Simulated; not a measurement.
# BaC₂ seen along its three axes

BaC₂ (space group R3̄m, No. 166), with a = 5.083 Å and c = 7.362 Å. The picture shows the structure after relaxing cell and atoms with PBEsol.

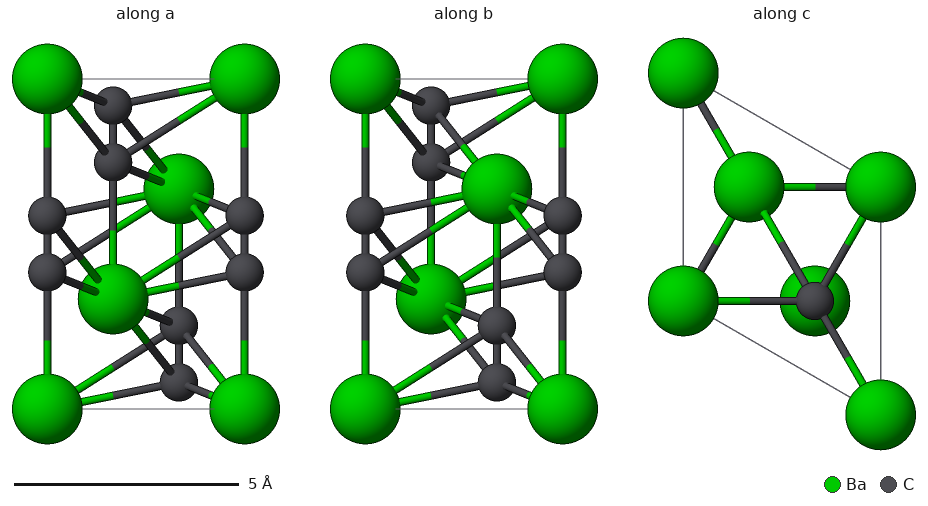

Down c the outline of the cell is a rhombus with angles of 60° and 120°, 5.08 Å on a side. The other two views show the cell's height c = 7.36 Å.

Atoms that lie behind one another merge in such a view: the 22 balls drawn show at 14 places down a, 14 places down b and 6 places down c.

Whether BaC₂ takes this structure at room conditions isn't tested here.

Cost of the run (cell relaxation, PBEsol, BaC2, 3 atoms, k-mesh 6×6×6, cutoff 420 eV): 1.9 s of wall time on 4 threads of Arm Neoverse V2, shared host.
